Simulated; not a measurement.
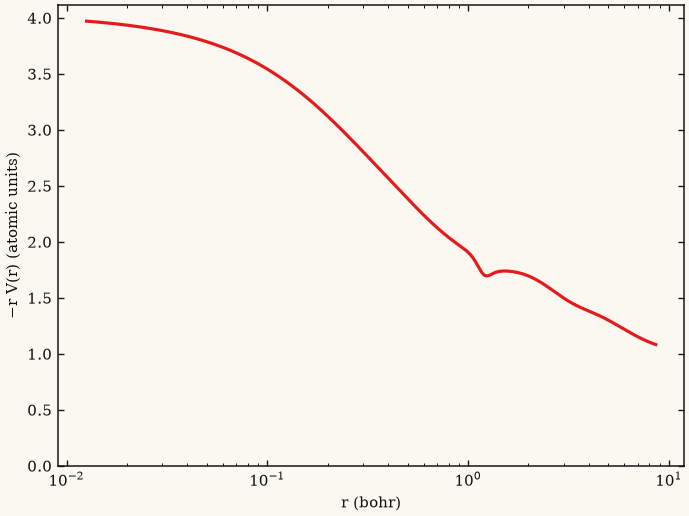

The Be⁺ ion in the configuration [He] 2s1. Computed with the in-house radial solver: scalar-relativistic Kohn-Sham, B86b exchange with PBE correlation, spin-unpolarised, spherical densities, point nucleus.

The plot shows the screened charge −r V(r) of the Kohn-Sham potential.

Q: What does the plot show?

Answer: Close to the nucleus it reaches 3.97, near the nuclear charge 4. It falls through 2.5, midway between the nuclear and the ionic charge, at r = 0.44 bohr, and stands at 1.08 at the end of the plot (r = 8.6 bohr); the net charge is +1. The exact potential would level off one unit above the net charge.

Timing: the run behind this took 0.06 s (wall time) on one thread (processor not recorded).
